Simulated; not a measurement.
# Where the states of Bi₂Se₃ bilayer lie

Bi₂Se₃ bilayer, a = 4.143 Å in the plane. Calculated with the PBEsol functional (a plane-wave cutoff of 420 eV and 6 × 6 × 1 k-points). The curves are smoothed (Gaussian, σ = 0.17 eV). Zero is the top of the valence band.

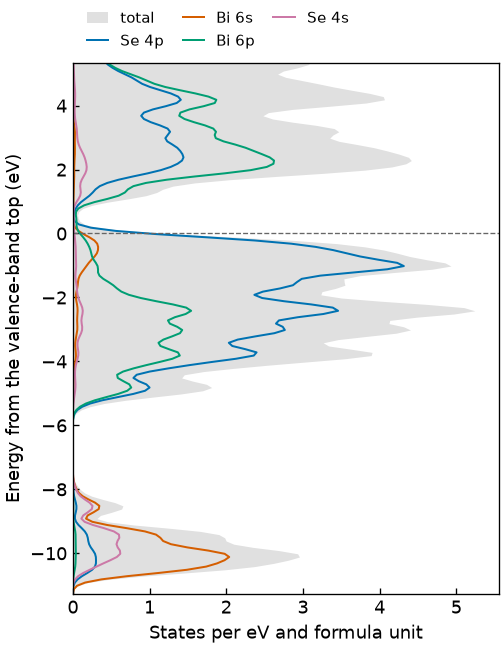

The uppermost 1 eV of the filled states is mainly Se 4p (84 %). Above the gap of 0.4 eV, the first 1.5 eV of empty states are mostly Bi 6p (60 %) with Se 4p (26 %). The tallest filled peak in the plot stands near −2.4 eV and is mostly Se 4p (66 %) with Bi 6p (29 %).

PBEsol as a rule gives too small a gap. Spin–orbit coupling is left out. It splits the 6p states of Bi by over 1 eV, which narrows such gaps, often by several tenths of an eV.

Measured cost: 52 s on 4 threads of Intel Xeon at 2.50GHz (Skylake/Cascade Lake), shared host (SCF, states at listed k-points and DOS, PBEsol, Bi2Se3, 10 atoms, k-mesh 6×6×1, cutoff 420 eV).
